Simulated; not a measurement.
# WH2ClO2F3: molecular dynamics

System: WH2ClO2F3.
Method: RKS r2SCAN-d3bjatm/def2-SVP.

The geometry comes from this level: PBE0-D4/def2-TZVP.

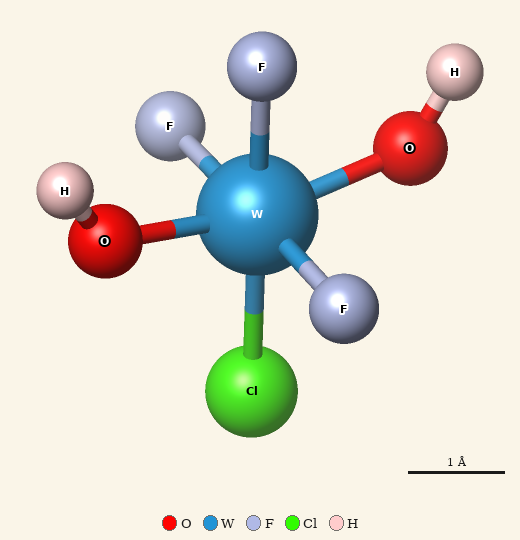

The structure as given in the input (ball-and-stick view, seen at a tilt). Sticks mark near contacts. Bond lengths as drawn: Cl–W 2.27 Å, F–W 1.86 to 1.90 Å, H–O 0.96 Å and O–W 1.85 Å.

## Input
```yaml
crystal:
  periodic: [false, false, false]
  atoms:
    - {symbol: O, position_ang: [-1.613375, -0.042024, 0.870357]}
    - {symbol: W, position_ang: [-0.030574, -0.231215, -0.070528]}
    - {symbol: O, position_ang: [1.615836, 0.060258, -0.864709]}
    - {symbol: F, position_ang: [-0.883833, 0.316232, -1.626267]}
    - {symbol: F, position_ang: [0.812961, -0.851787, 1.462884]}
    - {symbol: F, position_ang: [0.208177, 1.571784, 0.480037]}
    - {symbol: Cl, position_ang: [-0.315917, -2.386704, -0.728869]}
    - {symbol: H, position_ang: [-1.959994, 0.716340, 1.347220]}
    - {symbol: H, position_ang: [2.166719, 0.847126, -0.870125]}
basis:
  gaussian: {orbitals: def2-SVP}
hamiltonian: {xc: {name: r2SCAN}, dispersion: d3bjatm}
md: {timestep: 0.5 fs, n_steps: 20, ensemble: nve, temperature: 1000, initial_velocities: maxwell_boltzmann, seed: 761}
```

Hardware: 4 threads of Arm Neoverse V2, 23 GiB of memory available, shared host.

Command:
```bash
dft run in.yaml --threads 4 --pin off --events-out ev --progress --plain --max-ram 11315MiB
```

## What the program printed
```
Functional definition: r2SCAN
  name "r2SCAN"
  cite "Furness, Kaplan, Ning, Perdew & Sun, J. Phys. Chem. Lett. 11, 8208 (2020) doi:10.1021/acs.jpclett.0c02405"
  cite "Furness, Kaplan, Ning, Perdew & Sun, J. Phys. Chem. Lett. 11, 9248 (2020) doi:10.1021/acs.jpclett.0c03077"
  parent r2scan
  parameter k0 = 0.174
  parameter k1 = 0.065
  parameter a1 = 4.9479
  exchange = r2scan_x(k0 = k0, k1 = k1, a1 = a1)
  correlation = r2scan_c
1348 factors; their error is unknown
mean field evaluation 1: about -26598.0264 eV, gradient 9.7e1 eV
mean field evaluation 2: about -26373.9994 eV, gradient 3.0e2 eV
mean field evaluation 4: about -26613.4923 eV, gradient 2.4e1 eV
mean field evaluation 8: about -26614.5553 eV, gradient 2.0e-1 eV
mean field evaluation 16: about -26614.4939 eV, gradient 1.2e-3 eV
mean field -26614.49392527 eV, -978.0646118017 hartree, gradient 2.2e-5 eV, S^2 0.000000; 0 other end points of the search recorded, 0 dependent functions left out
the calculation of the forces begins
reference -26614.49395116 eV, -978.0646127533 hartree; 38, 38 occupied and 92, 92 virtual orbitals, 1348 factors
md step     0: t =     0.00 fs  T =  1000.0 K  F+E_penalty+E_count = -26614.55602336 eV  E_kin = 0.904820 eV  conserved = -26613.65120336 eV  (35 SCF iters)
these checks for a lower state are left out or cut short: starts, cluster_reference, orbital_swaps, neighbouring_geometries, increment
1348 factors; their error is unknown
mean field -26614.46937913 eV, -978.0637097478 hartree, gradient 8.2e-6 eV, S^2 0.000000; 0 other end points of the search recorded, 0 dependent functions left out
[... from here on the field's lines of each further geometry are left out, up to the last ...]
md step     1: t =     0.50 fs  T =   973.6 K  F+E_penalty+E_count = -26614.53151094 eV  E_kin = 0.880970 eV  conserved = -26613.65054046 eV  (35 SCF iters, 7 dispersion substeps)
md step     2: t =     1.00 fs  T =   933.5 K  F+E_penalty+E_count = -26614.49391320 eV  E_kin = 0.844607 eV  conserved = -26613.64930662 eV  (36 SCF iters, 7 dispersion substeps)
md step     3: t =     1.50 fs  T =   899.6 K  F+E_penalty+E_count = -26614.46225379 eV  E_kin = 0.813964 eV  conserved = -26613.64828986 eV  (36 SCF iters, 7 dispersion substeps)
md step     4: t =     2.00 fs  T =   888.1 K  F+E_penalty+E_count = -26614.45188200 eV  E_kin = 0.803615 eV  conserved = -26613.64826672 eV  (34 SCF iters, 7 dispersion substeps)
md step     5: t =     2.50 fs  T =   899.5 K  F+E_penalty+E_count = -26614.46317014 eV  E_kin = 0.813920 eV  conserved = -26613.64925010 eV  (34 SCF iters, 7 dispersion substeps)
md step     6: t =     3.00 fs  T =   918.3 K  F+E_penalty+E_count = -26614.48132664 eV  E_kin = 0.830854 eV  conserved = -26613.65047252 eV  (34 SCF iters, 7 dispersion substeps)
md step     7: t =     3.50 fs  T =   924.4 K  F+E_penalty+E_count = -26614.48755680 eV  E_kin = 0.836426 eV  conserved = -26613.65113088 eV  (34 SCF iters, 7 dispersion substeps)
md step     8: t =     4.00 fs  T =   906.5 K  F+E_penalty+E_count = -26614.47114799 eV  E_kin = 0.820176 eV  conserved = -26613.65097246 eV  (35 SCF iters, 7 dispersion substeps)
md step     9: t =     4.50 fs  T =   866.0 K  F+E_penalty+E_count = -26614.43378876 eV  E_kin = 0.783540 eV  conserved = -26613.65024925 eV  (35 SCF iters, 7 dispersion substeps)
md step    10: t =     5.00 fs  T =   814.3 K  F+E_penalty+E_count = -26614.38619095 eV  E_kin = 0.736814 eV  conserved = -26613.64937698 eV  (34 SCF iters, 7 dispersion substeps)
md step    11: t =     5.50 fs  T =   766.0 K  F+E_penalty+E_count = -26614.34179660 eV  E_kin = 0.693104 eV  conserved = -26613.64869216 eV  (34 SCF iters, 7 dispersion substeps)
md step    12: t =     6.00 fs  T =   732.7 K  F+E_penalty+E_count = -26614.31137620 eV  E_kin = 0.662991 eV  conserved = -26613.64838483 eV  (34 SCF iters, 7 dispersion substeps)
md step    13: t =     6.50 fs  T =   719.8 K  F+E_penalty+E_count = -26614.29980894 eV  E_kin = 0.651288 eV  conserved = -26613.64852125 eV  (35 SCF iters, 7 dispersion substeps)
md step    14: t =     7.00 fs  T =   724.8 K  F+E_penalty+E_count = -26614.30491775 eV  E_kin = 0.655852 eV  conserved = -26613.64906545 eV  (35 SCF iters, 7 dispersion substeps)
md step    15: t =     7.50 fs  T =   738.5 K  F+E_penalty+E_count = -26614.31809707 eV  E_kin = 0.668228 eV  conserved = -26613.64986944 eV  (36 SCF iters, 7 dispersion substeps)
md step    16: t =     8.00 fs  T =   747.3 K  F+E_penalty+E_count = -26614.32684775 eV  E_kin = 0.676201 eV  conserved = -26613.65064650 eV  (36 SCF iters, 7 dispersion substeps)
md step    17: t =     8.50 fs  T =   738.8 K  F+E_penalty+E_count = -26614.31945676 eV  E_kin = 0.668457 eV  conserved = -26613.65099991 eV  (36 SCF iters, 7 dispersion substeps)
md step    18: t =     9.00 fs  T =   707.9 K  F+E_penalty+E_count = -26614.29114488 eV  E_kin = 0.640549 eV  conserved = -26613.65059625 eV  (36 SCF iters, 7 dispersion substeps)
md step    19: t =     9.50 fs  T =   662.4 K  F+E_penalty+E_count = -26614.24882827 eV  E_kin = 0.599339 eV  conserved = -26613.64948916 eV  (37 SCF iters, 7 dispersion substeps)
the calculation of the forces begins
reference -26614.14783966 eV, -978.0518933901 hartree; 38, 38 occupied and 92, 92 virtual orbitals, 1348 factors
1348 factors; their error is unknown
mean field evaluation 192: about -26597.0502 eV, gradient 9.8e1 eV
mean field -26614.14781380 eV, -978.0518924397 hartree, gradient 8.0e-6 eV, S^2 0.000000; 1 other end points of the search recorded, 0 dependent functions left out
the calculation of the forces begins
reference -26614.14783966 eV, -978.0518933901 hartree; 38, 38 occupied and 92, 92 virtual orbitals, 1348 factors
md step    20: t =    10.00 fs  T =   620.5 K  F+E_penalty+E_count = -26614.20977114 eV  E_kin = 0.561457 eV  conserved = -26613.64831446 eV  (36 SCF iters, 7 dispersion substeps)
```

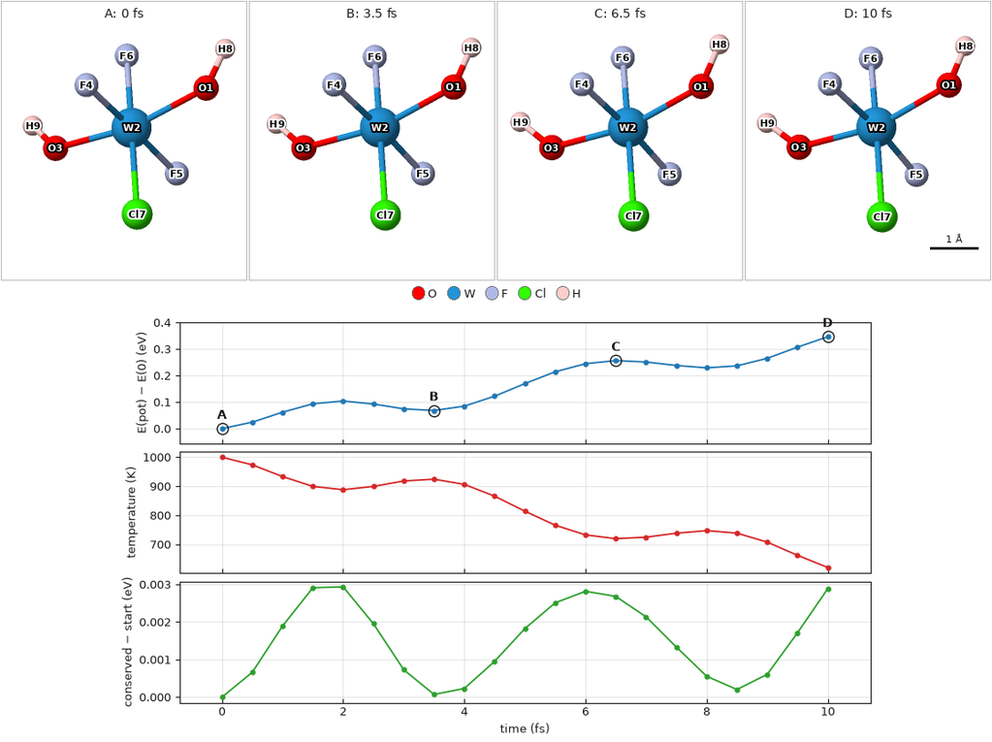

Frames of the molecular dynamics (ball-and-stick, seen at a tilt) above the curves, on which the letters mark them. The trajectory kept here has 21 frames over 10 fs. The temperature starts at 1000 K, ranges from 621 to 1000 K and averages 725 K over the second half. The potential energy ends 0.346 eV above its first value. The conserved quantity stays within 0.0029 eV. After an unweighted best fit of the last frame on the first, the root-mean-square displacement is 0.13 Å, and H9 has moved furthest (0.25 Å).

```
Total energy: -26614.20979700 eV, -978.0541702805 hartree
Atom 0 at    -1.738034    -0.038364     0.757147 Å, force     1.827067    -1.718675    -0.705335 eV/Å
Atom 1 at    -0.025328    -0.215091    -0.045710 Å, force    -2.641236    -1.782306    -3.302157 eV/Å
Atom 2 at     1.586608     0.068553    -0.897305 Å, force    -0.197551    -1.471312     0.094484 eV/Å
Atom 3 at    -0.887313     0.341100    -1.641597 Å, force     0.368784    -0.114908     0.239132 eV/Å
Atom 4 at     0.860524    -0.867884     1.371674 Å, force     0.926429    -0.794390     2.301085 eV/Å
Atom 5 at     0.250015     1.518028     0.487859 Å, force    -0.157773     1.801581     0.890782 eV/Å
Atom 6 at    -0.312719    -2.451338    -0.723848 Å, force     0.006725     0.690022     0.166894 eV/Å
Atom 7 at    -2.055961     0.725311     1.180087 Å, force    -1.032709     1.875908     1.005648 eV/Å
Atom 8 at     2.016446     0.828571    -1.231047 Å, force     0.900264     1.514080    -0.690532 eV/Å
Dipole moment:     0.153286     0.560165     0.174443 e Å
```

## Trajectory as extended XYZ (Å, eV, eV/Å), 11 of the 21 frames kept, from step=0 to step=20
```
9
Properties=species:S:1:pos:R:3:forces:R:3 step=0 time_fs=0.0 energy=-26614.55602 temperature=1000.0
O    -1.6134   -0.0420    0.8704   -0.3453  -0.1253   0.1423
W    -0.0306   -0.2312   -0.0705   -0.0333  -0.2527  -0.0774
O     1.6158    0.0603   -0.8647    0.3148  -0.1043  -0.2124
F    -0.8838    0.3162   -1.6263   -0.2409   0.2058  -0.4363
F     0.8130   -0.8518    1.4629    0.2507  -0.1328   0.4587
F     0.2082    1.5718    0.4800    0.0341   0.2582   0.0788
Cl   -0.3159   -2.3867   -0.7289   -0.0588  -0.4439  -0.1354
H    -1.9600    0.7163    1.3472   -0.1943   0.2902   0.2164
H     2.1667    0.8471   -0.8701    0.2730   0.3049  -0.0347
9
Properties=species:S:1:pos:R:3:forces:R:3 step=2 time_fs=1.0 energy=-26614.49391 temperature=933.5
O    -1.6264   -0.0412    0.8586    0.3877  -1.3856  -0.6426
W    -0.0298   -0.2294   -0.0677   -0.3844  -0.5053  -0.5118
O     1.6112    0.0611   -0.8666   -0.2924  -1.0921  -0.2132
F    -0.8841    0.3185   -1.6273   -0.1805   0.1701  -0.3649
F     0.8163   -0.8523    1.4505    0.3437  -0.2266   0.7424
F     0.2124    1.5641    0.4798    0.0129   0.4511   0.1740
Cl   -0.3156   -2.3932   -0.7283   -0.0496  -0.3056  -0.0992
H    -1.9550    0.7009    1.3191   -0.8194   1.5805   1.0249
H     2.1413    0.8355   -0.9068    0.9821   1.3136  -0.1095
9
Properties=species:S:1:pos:R:3:forces:R:3 step=4 time_fs=2.0 energy=-26614.45188 temperature=888.1
O    -1.6392   -0.0412    0.8466    0.6873  -1.7708  -0.8585
W    -0.0289   -0.2275   -0.0649   -0.7394  -0.7425  -0.9418
O     1.6064    0.0614   -0.8685   -0.3220  -1.2904  -0.2110
F    -0.8845    0.3209   -1.6286   -0.1207   0.1365  -0.2980
F     0.8199   -0.8529    1.4385    0.4463  -0.3263   1.0311
F     0.2167    1.5567    0.4797   -0.0069   0.6596   0.2745
Cl   -0.3152   -2.3997   -0.7278   -0.0421  -0.1782  -0.0659
H    -1.9575    0.7001    1.3005   -1.0143   1.9879   1.2618
H     2.1250    0.8359   -0.9445    1.1119   1.5244  -0.1923
9
Properties=species:S:1:pos:R:3:forces:R:3 step=6 time_fs=3.0 energy=-26614.48133 temperature=918.3
O    -1.6516   -0.0422    0.8340    0.4074  -0.8719  -0.2764
W    -0.0282   -0.2257   -0.0621   -1.0936  -0.9622  -1.3593
O     1.6014    0.0608   -0.8707    0.3225  -0.5009  -0.3439
F    -0.8850    0.3233   -1.6300   -0.0633   0.1061  -0.2384
F     0.8236   -0.8537    1.4270    0.5559  -0.4297   1.3190
F     0.2210    1.5496    0.4797   -0.0234   0.8822   0.3790
Cl   -0.3149   -2.4063   -0.7274   -0.0361  -0.0633  -0.0360
H    -1.9694    0.7175    1.2934   -0.6368   1.1006   0.6991
H     2.1188    0.8503   -0.9840    0.5674   0.7390  -0.1431
9
Properties=species:S:1:pos:R:3:forces:R:3 step=8 time_fs=4.0 energy=-26614.47115 temperature=906.5
O    -1.6638   -0.0437    0.8213   -0.0709   0.5110   0.5875
W    -0.0275   -0.2240   -0.0594   -1.4381  -1.1585  -1.7560
O     1.5966    0.0601   -0.8730    1.1666   0.6296  -0.6111
F    -0.8854    0.3258   -1.6316   -0.0069   0.0774  -0.1823
F     0.8277   -0.8548    1.4162    0.6653  -0.5313   1.5933
F     0.2252    1.5430    0.4799   -0.0372   1.1052   0.4829
Cl   -0.3145   -2.4129   -0.7269   -0.0310   0.0438  -0.0081
H    -1.9873    0.7451    1.2929   -0.0586  -0.2811  -0.1518
H     2.1180    0.8716   -1.0248   -0.1891  -0.3961   0.0456
9
Properties=species:S:1:pos:R:3:forces:R:3 step=10 time_fs=5.0 energy=-26614.38619 temperature=814.3
O    -1.6760   -0.0449    0.8089   -0.3771   1.5332   1.2125
W    -0.0268   -0.2223   -0.0568   -1.7599  -1.3278  -2.1251
O     1.5925    0.0596   -0.8757    1.7613   1.4485  -0.8867
F    -0.8859    0.3284   -1.6332    0.0510   0.0480  -0.1234
F     0.8321   -0.8561    1.4061    0.7654  -0.6243   1.8382
F     0.2294    1.5369    0.4804   -0.0505   1.3112   0.5811
Cl   -0.3142   -2.4195   -0.7264   -0.0261   0.1491   0.0197
H    -2.0058    0.7703    1.2911    0.3620  -1.3097  -0.7750
H     2.1155    0.8893   -1.0651   -0.7260  -1.2281   0.2588
9
Properties=species:S:1:pos:R:3:forces:R:3 step=12 time_fs=6.0 energy=-26614.31138 temperature=732.7
O    -1.6884   -0.0452    0.7972   -0.3990   1.9308   1.4436
W    -0.0263   -0.2207   -0.0543   -2.0449  -1.4708  -2.4601
O     1.5895    0.0601   -0.8789    1.9510   1.7171  -1.0549
F    -0.8864    0.3309   -1.6349    0.1121   0.0165  -0.0576
F     0.8369   -0.8577    1.3971    0.8483  -0.7023   2.0403
F     0.2336    1.5315    0.4811   -0.0655   1.4866   0.6692
Cl   -0.3139   -2.4261   -0.7260   -0.0205   0.2566   0.0484
H    -2.0210    0.7833    1.2820    0.5194  -1.7168  -1.0170
H     2.1062    0.8955   -1.1030   -0.9009  -1.5176   0.3881
9
Properties=species:S:1:pos:R:3:forces:R:3 step=14 time_fs=7.0 energy=-26614.30492 temperature=724.8
O    -1.7011   -0.0444    0.7864   -0.1339   1.6910   1.2839
W    -0.0259   -0.2192   -0.0519   -2.2810  -1.5886  -2.7537
O     1.5876    0.0615   -0.8828    1.7286   1.4050  -1.0386
F    -0.8868    0.3335   -1.6366    0.1766  -0.0172   0.0156
F     0.8421   -0.8596    1.3890    0.9081  -0.7602   2.1900
F     0.2378    1.5269    0.4822   -0.0839   1.6235   0.7449
Cl   -0.3136   -2.4326   -0.7255   -0.0140   0.3672   0.0783
H    -2.0314    0.7802    1.2635    0.4113  -1.4870  -0.8796
H     2.0886    0.8876   -1.1372   -0.7120  -1.2336   0.3593
9
Properties=species:S:1:pos:R:3:forces:R:3 step=16 time_fs=8.0 energy=-26614.32685 temperature=747.3
O    -1.7138   -0.0426    0.7764    0.4118   0.8109   0.7485
W    -0.0256   -0.2177   -0.0497   -2.4602  -1.6804  -2.9973
O     1.5867    0.0638   -0.8872    1.1404   0.5454  -0.7852
F    -0.8871    0.3361   -1.6383    0.2431  -0.0519   0.0937
F     0.8478   -0.8620    1.3821    0.9413  -0.7950   2.2822
F     0.2419    1.5230    0.4837   -0.1061   1.7190   0.8067
Cl   -0.3133   -2.4390   -0.7250   -0.0066   0.4793   0.1089
H    -2.0381    0.7634    1.2368    0.0384  -0.6178  -0.3755
H     2.0643    0.8681   -1.1682   -0.2021  -0.4096   0.1182
9
Properties=species:S:1:pos:R:3:forces:R:3 step=18 time_fs=9.0 energy=-26614.29114 temperature=707.9
O    -1.7263   -0.0403    0.7668    1.1652  -0.5573  -0.0520
W    -0.0254   -0.2164   -0.0476   -2.5795  -1.7446  -3.1823
O     1.5866    0.0663   -0.8922    0.3633  -0.6273  -0.3256
F    -0.8873    0.3386   -1.6400    0.3085  -0.0855   0.1708
F     0.8539   -0.8647    1.3763    0.9469  -0.8059   2.3175
F     0.2460    1.5201    0.4856   -0.1314   1.7758   0.8548
Cl   -0.3130   -2.4452   -0.7244    0.0006   0.5889   0.1389
H    -2.0445    0.7409    1.2066   -0.5377   0.7361   0.3886
H     2.0382    0.8450   -1.1981    0.4641   0.7198  -0.3108
9
Properties=species:S:1:pos:R:3:forces:R:3 step=20 time_fs=10.0 energy=-26614.20977 temperature=620.5
O    -1.7380   -0.0384    0.7571    1.8271  -1.7187  -0.7053
W    -0.0253   -0.2151   -0.0457   -2.6412  -1.7823  -3.3022
O     1.5866    0.0686   -0.8973   -0.1976  -1.4713   0.0945
F    -0.8873    0.3411   -1.6416    0.3688  -0.1149   0.2391
F     0.8605   -0.8679    1.3717    0.9264  -0.7944   2.3011
F     0.2500    1.5180    0.4879   -0.1578   1.8016   0.8908
Cl   -0.3127   -2.4513   -0.7238    0.0067   0.6900   0.1669
H    -2.0560    0.7253    1.1801   -1.0327   1.8759   1.0056
H     2.0164    0.8286   -1.2310    0.9003   1.5141  -0.6905
```

## Results in brief

- outcome: finished
- mean temperature over the second half: 725 K
- trajectory: 20 steps, 10 fs
- ensemble: nve
- temperature in the input: 1000 K
- time step: 0.5 fs
- potential energy (last step): −26614.2098 eV
- mean-field energy (last step): −26614.1478 eV
- dispersion energy (last step): −0.0620 eV
- SCF solution under orbital rotations (last step): stable
- largest force (length of the vector) (last step): 4.589 eV/Å
- dipole moment (last step): 2.91 D
- wall time: 93 s (CPU time 5.9 min)
- peak memory: 0.23 GiB

## Remarks

So short a trajectory is not equilibrated.
